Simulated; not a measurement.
# K2MnHgF6: symmetry broken, then relaxed, part 3 of 4

Aim: for K2MnHgF6, relax the cell and disturb the structure and relax it again.

DFT PBE+U, scalar-relativistic, plane waves, PAW. Earlier steps stand in the parts before.

## 5. The undisturbed cell

Input file input.yaml:

```yaml
crystal:
  lattice:
    - [0.0, 4.4298291457, 4.4298291457]
    - [4.4298291457, 0.0, 4.4298291457]
    - [4.4298291457, 4.4298291457, 0.0]
  atoms:
    - { symbol: K, position: [0.25, 0.25, 0.25] }
    - { symbol: K, position: [0.75, 0.75, 0.75] }
    - { symbol: Mn, position: [0.0, 0.0, 0.0], spin: 4.63 }
    - { symbol: Hg, position: [0.5, 0.5, 0.5] }
    - { symbol: F, position: [0.2388718659, 0.2388718659, 0.7611281341] }
    - { symbol: F, position: [0.2388718659, 0.7611281341, 0.7611281341] }
    - { symbol: F, position: [0.7611281341, 0.7611281341, 0.2388718659] }
    - { symbol: F, position: [0.2388718659, 0.7611281341, 0.2388718659] }
    - { symbol: F, position: [0.7611281341, 0.2388718659, 0.7611281341] }
    - { symbol: F, position: [0.7611281341, 0.2388718659, 0.2388718659] }
basis:
  ecutwfc: 420
kpoints:
  mp_grid: { grid: [6, 6, 6] }
hamiltonian:
  xc: pbe
  hubbard: { sites: [{ species: Mn, l: d, u_eff: 3.9 }] }
scf:
  occupations: { method: gaussian, width: 0.05 }
output:
  forces: true
  stress: true
  eigenvalues: true
  populations: true
magnetization:
  spin_polarized: true
```

The run is started by

```sh
> dft run input.yaml --threads 2 --pin off --max-ram 5120MiB --backend cpu --events-out ev --progress --plain --runs-dir out
```

The program printed:

```text
Warning: RAYON_NUM_THREADS=2 ignored (pool sized by the plan → 2); use --threads N
K: projections on atomic orbitals take those of the free atom [Ne] 3s2 3p6 4s1, of charge +0.00 (hamiltonian.pseudopotentials.projection_atoms); the dataset's partial waves leave at most 2.3e-7 of an orbital's norm unspanned inside its sphere
Mn: projections on atomic orbitals take those of the free atom [Ne] 3s2 3p6 3d5 4s2, of charge +0.00 (hamiltonian.pseudopotentials.projection_atoms); the dataset's partial waves leave at most 9.0e-7 of an orbital's norm unspanned inside its sphere
Hg: projections on atomic orbitals take those of the free atom [Kr 4d10 4f14] 5s2 5p6 5d10 6s2, of charge +0.00 (hamiltonian.pseudopotentials.projection_atoms); the dataset's partial waves leave at most 1.0e-4 of an orbital's norm unspanned inside its sphere
F: projections on atomic orbitals take those of the free atom [He] 2s2 2p5, of charge +0.00 (hamiltonian.pseudopotentials.projection_atoms); the dataset's partial waves leave at most 1.6e-8 of an orbital's norm unspanned inside its sphere
Engine: dft, x86_64-unknown-linux-gnu
Pseudopotentials: kind: paw
Pseudopotential: K, paw, valence charge 9, recommended cutoff 420 eV (normal), K.paw
Pseudopotential: Mn, paw, valence charge 15, recommended cutoff 420 eV (normal), Mn.paw
Pseudopotential: Hg, paw, valence charge 20, recommended cutoff 420 eV (normal), Hg.paw
Pseudopotential: F, paw, valence charge 7, recommended cutoff 420 eV (normal), F.paw
Functional definition: PBE
  parameter kappa = 0.804
  parameter beta = 0.06672455060314922
  exchange = pbe_x(kappa = kappa, mu = beta*pi^2/3)
  correlation = pbe_c(beta = beta)
Crystal: 10 atoms, lattice volume = 173.856 Å³
Basis set: ecut = 420 eV, 3479 PW (Γ), exchange–correlation on 90×90×90 points (8 copies of the dense FFT grid, shifted against one another)
Bands: 60, of which v1, the nominal top of the filled ones, is band 48 counted from 1 (47 counted from 0)
Symmetry: 48 space group operations
Space group: Fm-3m (ITA 225), of the structure as read, at distance tolerance 5.6e-5 Å
Magnetic group: BNS 225.116 (UNI 1618), of the structure as read, at distance tolerance 5.6e-5 Å
k-points: 16 of 216
Non-local potential: K, projectors of the file, l = 0: 3, l = 1: 2, l = 2: 2
Non-local potential: Mn, projectors of the file, l = 0: 3, l = 1: 2, l = 2: 3, l = 3: 1
Non-local potential: Hg, projectors of the file, l = 0: 3, l = 1: 2, l = 2: 2, l = 3: 1
Non-local potential: F, projectors of the file, l = 0: 2, l = 1: 2, l = 2: 1
PAW form: soft (Blöchl's): semilocal exchange-correlation on the pseudo side does not see the compensation charge
PAW one-centre angular grid: K, 110 points (default); XC on 64 Gauss nodes
PAW one-centre angular grid: Mn, 590 points (default); XC on 64 Gauss nodes
PAW one-centre angular grid: Hg, 590 points (default); XC on 64 Gauss nodes
PAW one-centre angular grid: F, 110 points (default); XC on 64 Gauss nodes
Initial density: superposition of atomic densities (chi_scale 0.1, normalization cell, long waves kept (reshape's long-wave potential 0.02 eV rms))
Starting moments: Σ|m| = 4.63 μB on 1 of 10 sites
Initial wavefunctions: pseudopotential atomic-orbital guess
Functional: x = pbe(κ = 0.804, μ = 0.2195149727645171), c = pbe(β = 0.06672455060314922)
SCF iter   1: F=—  HF=-25666.027199 eV  |F-HF|=—  |Δ(HF+E_count)|=         —  Δρ=2.90e-1 (↑1.35e-1 ↓2.90e-1)  dr2=2.93e2  dr2_m=1.67e1  M=1.036 μB ∫|m|=1.066 μB  β_m=0.30  ethr=3.10e-3  ⟨swp⟩=7.7  Hψ=8045  notcnv=0  defer=5
preconditioner: auto → Kerker (q_TF=auto, 2.467 Å⁻¹)  [metal: Δε(μ)=0.001 eV  Ē_g=13.014 eV  σ=0.050 eV  W_gap=0.01  n_scr=58 (ndim 8)  ℏωp=24.4 eV  f_vac=0.057  D(μ)=19.72/eV (n_scr^D=282)]
spin=Collinear: Kerker preconditioning applied to the charge; magnetization (m = ρ↑ − ρ↓) channel mixes plain (no charge-response kernel on spin).
SCF iter   2: F=—  HF=-25646.841077 eV  |F-HF|=—  |Δ(HF+E_count)|=    1.92e1  Δρ=8.98e-2 (↑8.98e-2 ↓6.85e-2)  dr2=4.09e1  dr2_m=6.72e-1  M=3.000 μB ∫|m|=3.791 μB  β_m=1.00  ethr=3.10e-3  ⟨swp⟩=5.2  Hψ=6436  notcnv=0  defer=141
preconditioner: auto → Resta (q_TF=auto, 2.467 Å⁻¹)  ε∞=3.7  [insulator: Δε(μ)=0.353 eV  Ē_g=14.754 eV  σ=0.050 eV  W_gap=1.00  n_scr=58 (ndim 8)  ℏωp=24.4 eV  f_vac=0.055  D(μ)=0.00/eV (n_scr^D=0)  ε∞_Penn≈3.7]
spin=Collinear: Resta preconditioning applied to the charge; magnetization (m = ρ↑ − ρ↓) channel mixes plain (no charge-response kernel on spin).
SCF iter   3: F=—  HF=-25643.023556 eV  |F-HF|=—  |Δ(HF+E_count)|=    3.82e0  Δρ=5.31e-2 (↑4.92e-2 ↓5.31e-2)  dr2=2.66e0  dr2_m=3.54e0  M=5.000 μB ∫|m|=5.002 μB  β_m=1.00  ethr=3.10e-3  ⟨swp⟩=4.0  Hψ=4287  notcnv=0  defer=193
SCF iter   4: F=—  HF=-25642.451058 eV  |F-HF|=—  |Δ(HF+E_count)|=   5.72e-1  Δρ=1.20e-2 (↑1.20e-2 ↓1.08e-2)  dr2=9.79e-1  dr2_m=2.03e-2  M=5.000 μB ∫|m|=5.011 μB  β_m=1.00  ethr=2.80e-3  ⟨swp⟩=2.7  Hψ=3788  notcnv=0  defer=184
SCF iter   5: F=—  HF=-25642.854734 eV  |F-HF|=—  |Δ(HF+E_count)|=   4.04e-1  Δρ=6.28e-3 (↑6.28e-3 ↓4.99e-3)  dr2=2.09e-1  dr2_m=4.85e-3  M=5.000 μB ∫|m|=5.013 μB  β_m=0.30  ethr=1.03e-3  ⟨swp⟩=3.4  Hψ=3846  notcnv=0  defer=180
Mixer restart at iter 5: flushing history
spin-set hold released at iteration 5 (site moments contracting): the magnetisation degrees of freedom join the quasi-Newton model from the next iteration; the mixer history was flushed
SCF iter   6: F=—  HF=-25643.115904 eV  |F-HF|=—  |Δ(HF+E_count)|=   2.61e-1  Δρ=3.85e-3 (↑3.85e-3 ↓3.58e-3)  dr2=1.02e-1  dr2_m=2.08e-3  M=5.000 μB ∫|m|=5.015 μB  β_m=0.62  ethr=2.20e-4  ⟨swp⟩=2.9  Hψ=2884  notcnv=0  defer=180
SCF iter   7: F=—  HF=-25643.396309 eV  |F-HF|=—  |Δ(HF+E_count)|=   2.80e-1  Δρ=2.62e-3 (↑2.62e-3 ↓1.34e-3)  dr2=1.85e-2  dr2_m=2.33e-3  M=5.000 μB ∫|m|=5.016 μB  β_m=0.59  ethr=1.08e-4  ⟨swp⟩=3.8  Hψ=3685  notcnv=0  defer=180
SCF iter   8: F=—  HF=-25643.394011 eV  |F-HF|=—  |Δ(HF+E_count)|=   2.30e-3  Δρ=6.32e-4 (↑5.80e-4 ↓6.32e-4)  dr2=3.16e-3  dr2_m=1.35e-4  M=5.000 μB ∫|m|=5.016 μB  β_m=0.77  ethr=1.94e-5  ⟨swp⟩=2.7  Hψ=3957  notcnv=0  defer=184
SCF iter   9: F=—  HF=-25643.394571 eV  |F-HF|=—  |Δ(HF+E_count)|=   5.59e-4  Δρ=3.45e-4 (↑3.45e-4 ↓2.95e-4)  dr2=6.07e-4  dr2_m=8.30e-6  M=5.000 μB ∫|m|=5.015 μB  β_m=0.76  ethr=3.33e-6  ⟨swp⟩=2.1  Hψ=2882  notcnv=0  defer=184
SCF iter  10: F=—  HF=-25643.394567 eV  |F-HF|=—  |Δ(HF+E_count)|=   3.66e-6  Δρ=1.31e-4 (↑1.30e-4 ↓1.31e-4)  dr2=9.01e-5  dr2_m=1.12e-7  M=5.000 μB ∫|m|=5.015 μB  β_m=0.74  ethr=6.38e-7  ⟨swp⟩=2.3  Hψ=3084  notcnv=0  defer=184
SCF iter  11: F=—  HF=-25643.394564 eV  |F-HF|=—  |Δ(HF+E_count)|=   2.70e-6  Δρ=2.61e-5 (↑2.61e-5 ↓2.07e-5)  dr2=1.10e-6  dr2_m=6.63e-7  M=5.000 μB ∫|m|=5.015 μB  β_m=0.83  ethr=9.49e-8  ⟨swp⟩=2.3  Hψ=2955  notcnv=0  defer=184
iter 12 met the thresholds in force, and the SCF goes on: an eigenvalue changes by 0.14 meV, over its tolerance of 0.06 meV (output.eigenvalues, Limitations)
SCF iter  12: F=-25643.394565 eV  HF=-25643.394565 eV  |F-HF|=7.34e-8  |Δ(HF+E_count)|=   1.15e-6  Δρ=3.01e-6 (↑2.75e-6 ↓3.01e-6)  dr2=4.93e-8  dr2_m=3.04e-9  M=5.000 μB ∫|m|=5.015 μB  β_m=0.91  ethr=1.05e-10  ⟨swp⟩=13.0  Hψ=10935  notcnv=0
iter 13 met the thresholds in force, and the SCF goes on: an eigenvalue changes by 0.11 meV, over its tolerance of 0.06 meV (output.eigenvalues, Limitations)
SCF iter  13: F=-25643.394565 eV  HF=-25643.394565 eV  |F-HF|=4.98e-9  |Δ(HF+E_count)|=   7.80e-8  Δρ=7.27e-7 (↑6.38e-7 ↓7.27e-7)  dr2=3.98e-9  dr2_m=4.38e-11  M=5.000 μB ∫|m|=5.015 μB  β_m=1.00  ethr=5.19e-11  ⟨swp⟩=2.0  Hψ=5891  notcnv=0
Mixer restart at iter 13: flushing history
SCF iter  14: F=-25643.394565 eV  HF=-25643.394565 eV  |F-HF|=2.01e-9  |Δ(HF+E_count)|=   7.17e-9  Δρ=9.01e-7 (↑9.01e-7 ↓4.80e-7)  dr2=2.16e-9  dr2_m=1.44e-10  M=5.000 μB ∫|m|=5.015 μB  ethr=4.19e-12  ⟨swp⟩=1.9  Hψ=5839  notcnv=0
SCF 1 converged in 14 iterations: F = -25643.394565 eV  dr2 = 2.16e-9
SCF converged after 14 iterations
an eigenvalue changed by more than its tolerance at an iteration that met the thresholds in force, so the SCF went on 2 times, its first undamped step at iteration 13: the last check found none over its tolerance
Magnetization: 5.0000 μB (50.0000 up, 45.0000 down)
Absolute magnetization: 5.0155 μB (∫|ρ↑−ρ↓|, with the PAW one-centre terms)
Spin contamination: 0.0066 ħ² per cell (⟨S²⟩ above its minimum at these occupations)
Per-site moments (μB) at R_I (Å): [(0.0005166658735998138, 1.2927392912169726), (0.0005166658736002193, 1.2927392912169724), (4.207892237385243, 0.8729832817625387), (0.019301645402056845, 0.9543212408387114), (0.023284533914482732, 0.8729832817625387), (0.023284533914482684, 0.8729832817625387), (0.02328453391448267, 0.8729832817625387), (0.023284533914482528, 0.8729832817625387), (0.023284533914482413, 0.8729832817625387), (0.023284533914482604, 0.8729832817625387)]
Free energy (F): -25643.394565 eV
Harris-Foulkes:  -25643.394565 eV  (|F-HF|=2.01e-9)
Internal energy: -25643.394565 eV  (E = F + TS)
E sigma→0 (E₀):  -25643.394565 eV
Fermi energy:    5.228085 eV
--- Per-component energies (eV) ---
  E_band       = -1297.191003
  E_kinetic    = 2642.924147
  E_local      = -11191.125419  (includes V_loc(G=0)·N_el)
  E_nonlocal   = 798.792278
  E_hartree    = 4504.912889
  E_xc         = -1077.745646
  E_vxc        = -1343.537379  (∫ρ·V_xc dr)
  E_hubbard    = 0.483840  (on-site DFT+U / exact-exchange correction)
  E_vhub       = -9.135681  (the Hubbard potential's part of the band-sum identity)
  E_paw        = -14019.621997  (= ΣΔE_a)
  E_vpaw       = -1204.942713  (= ΣTr[D̂ρ^β])
  E_aug_tail   = 0.013381  (compensation charges beyond the density's cutoff)
  E_ewald      = -7302.028038
  E_smearing   = -0.000000  (= −TS)
  E_closure    = -0.000000  (closes the sum)
  Σ components = -25643.394565   (vs F -25643.394565, Δ=0.00e0)
--- Forces (eV/Å), atoms counted from 1 ---
  atom   1  K      0.00000000    -0.00000000     0.00000000
  atom   2  K     -0.00000000    -0.00000000     0.00000000
  atom   3  Mn    -0.00000000    -0.00000000    -0.00000000
  atom   4  Hg     0.00000000     0.00000000     0.00000000
  atom   5  F      0.00000000    -0.00000000     0.00181240
  atom   6  F     -0.00181240     0.00000000     0.00000000
  atom   7  F      0.00000000    -0.00000000    -0.00181240
  atom   8  F      0.00000000     0.00181240    -0.00000000
  atom   9  F     -0.00000000    -0.00181240    -0.00000000
  atom  10  F      0.00181240    -0.00000000     0.00000000
  max |Σ_I F_I| component: 1.16e-18 eV/Å
--- Stress (GPa, compression-positive) ---
        0.004543       0.000000      -0.000000
        0.000000       0.004543       0.000000
       -0.000000       0.000000       0.004543
  P = ⅓ Tr σ = 0.0045 GPa (0.045 kbar)
--- Band table (eV; the first three rows and the last of 32) ---
  k-point 0 ↑: bands = ["-108.2548", "-75.2697", "-56.7994", "-56.7994", "-56.7994", "-44.0333", "-44.0333", "-44.0333", "-24.2300", "-24.2189", "-17.4424", "-17.1656", "-17.1656", "-17.1590", "-17.1590", "-17.1590", "-7.7486", "-7.7486", "-7.7486", "-7.6884", "-7.6884", "-7.6884", "-1.7580", "-1.7580", "-1.6232", "-0.8394", "-0.8394", "-0.8394", "0.1835", "0.1835", "0.1835", "0.6398", "0.6398", "0.6398", "1.2086", "1.2086", "1.6903", "1.6903", "1.6903", "1.7467", "1.7467", "1.7467", "2.0918", "2.0918", "2.0918", "2.7985", "2.7985", "2.7985", "4.7516", "4.7516", "5.6966", "10.6647", "11.1297", "11.1297", "11.1297", "11.7695", "11.7695", "13.6117", "13.7824", "13.7824"]
  k-point 1 ↑: bands = ["-108.2548", "-75.2697", "-56.7994", "-56.7994", "-56.7994", "-44.0333", "-44.0333", "-44.0333", "-24.2291", "-24.2196", "-17.4267", "-17.1781", "-17.1660", "-17.1660", "-17.1592", "-17.1592", "-7.7424", "-7.7424", "-7.7359", "-7.6902", "-7.6902", "-7.6851", "-1.7062", "-1.7062", "-1.5188", "-0.8289", "-0.8128", "-0.8128", "-0.0299", "-0.0299", "0.0482", "0.5650", "0.5650", "0.5892", "1.2867", "1.2867", "1.6608", "1.7147", "1.7240", "1.7240", "1.9815", "1.9815", "2.0395", "2.0395", "2.0660", "2.7676", "2.7861", "2.7861", "4.6021", "4.6021", "5.9777", "10.2764", "11.3092", "11.3092", "11.5965", "11.8884", "11.8884", "13.3706", "13.6123", "13.7393"]
  k-point 2 ↑: bands = ["-108.2548", "-75.2697", "-56.7994", "-56.7994", "-56.7994", "-44.0333", "-44.0333", "-44.0333", "-24.2269", "-24.2215", "-17.3848", "-17.2270", "-17.1667", "-17.1667", "-17.1596", "-17.1596", "-7.7269", "-7.7269", "-7.7084", "-7.6968", "-7.6968", "-7.6806", "-1.5782", "-1.5782", "-1.2379", "-0.7902", "-0.7518", "-0.7518", "-0.3826", "-0.3826", "-0.2693", "0.3847", "0.4057", "0.4057", "1.4313", "1.4313", "1.5914", "1.7791", "1.7893", "1.7893", "1.9100", "1.9100", "1.9975", "2.4528", "2.4528", "2.6987", "2.7588", "2.7588", "4.2465", "4.2465", "6.5709", "9.8111", "11.6966", "11.6966", "11.8876", "12.2177", "12.2177", "13.1794", "13.5717", "13.5717"]
  k-point 15 ↓: bands = ["-108.2509", "-70.1655", "-56.7936", "-56.7936", "-56.7936", "-39.0326", "-39.0326", "-39.0326", "-24.2242", "-24.2221", "-17.3023", "-17.1884", "-17.1186", "-17.1175", "-17.0968", "-17.0663", "-7.7207", "-7.7127", "-7.7120", "-7.6885", "-7.6734", "-7.6674", "-1.6975", "-1.4298", "-0.8529", "-0.7647", "-0.6896", "-0.6525", "0.2674", "0.4499", "0.5462", "1.1129", "1.2058", "1.3300", "1.4159", "1.4488", "1.4765", "1.6091", "1.7360", "1.8131", "2.0624", "2.0867", "2.1405", "2.2525", "2.7145", "6.9391", "10.2336", "10.2409", "10.2517", "10.5719", "10.8719", "11.2216", "11.2480", "11.4246", "12.4985", "12.5716", "12.7364", "13.4551", "13.5337", "13.7017"]
Occupation matrices written to <dir>
--- Löwdin populations: 10 sites ---
  site symbol       q [e]    m [muB]
     0      K      8.1840     0.0016
     1      K      8.1840     0.0016
     2     Mn     13.5423     4.7466
     3     Hg     18.5825     0.0533
     4      F      7.6912     0.0284
     5      F      7.6912     0.0284
     6      F      7.6912     0.0284
     7      F      7.6912     0.0284
     8      F      7.6912     0.0284
     9      F      7.6912     0.0284
  spilling = 0.003786 (of n_electrons = 95.000000)
```

Wall time 45 s (2 threads of Intel Xeon at 2.50GHz (Skylake/Cascade Lake), shared host); peak memory 0.77 GiB.

Per atom:

| atom | moment in the atom's sphere (μB) | Löwdin electrons |
| --- | --- | --- |
| K1 | 0.00 | 8.18 |
| K2 | 0.00 | 8.18 |
| Mn3 | 4.21 | 13.54 |
| Hg4 | 0.02 | 18.58 |
| F5 | 0.02 | 7.69 |
| F6 | 0.02 | 7.69 |
| F7 | 0.02 | 7.69 |
| F8 | 0.02 | 7.69 |
| F9 | 0.02 | 7.69 |
| F10 | 0.02 | 7.69 |

The Löwdin counts miss 0.36 of the 95 electrons, which the atomic orbitals do not span, so they are no charges.

Reference values: F = -25643.3946 eV; pressure 0.00 GPa; largest force 0.002 eV/Å; gap on the mesh 0.94 eV.

## 6. The disturbance

All atoms moved at random, sigma 0.15 Å a component, cell strained at random, sigma 0.1. Displacements in the unstrained cell, with the mean shift removed:

```
atom  ux (Å)  uy (Å)  uz (Å)
  K1  -0.009  -0.148  -0.136
  K2  -0.218   0.056   0.147
 Mn3   0.106  -0.013   0.040
 Hg4  -0.217  -0.058   0.231
  F5  -0.128   0.246   0.030
  F6   0.285   0.081  -0.029
  F7   0.026  -0.006   0.263
  F8   0.027  -0.032   0.041
  F9   0.037  -0.056  -0.184
 F10   0.090  -0.070  -0.402
```

Strain (xx, yy, zz, yz, xz, xy; engineering shear): (0.0725, -0.1577, 0.0867, -0.0006, 0.1908, -0.0349).

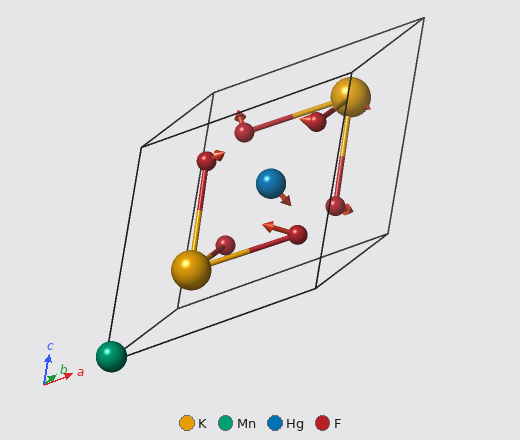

The displacements as arrows, enlarged. Each atom of the cell is drawn once.

(Continued in part 4 of 4.)
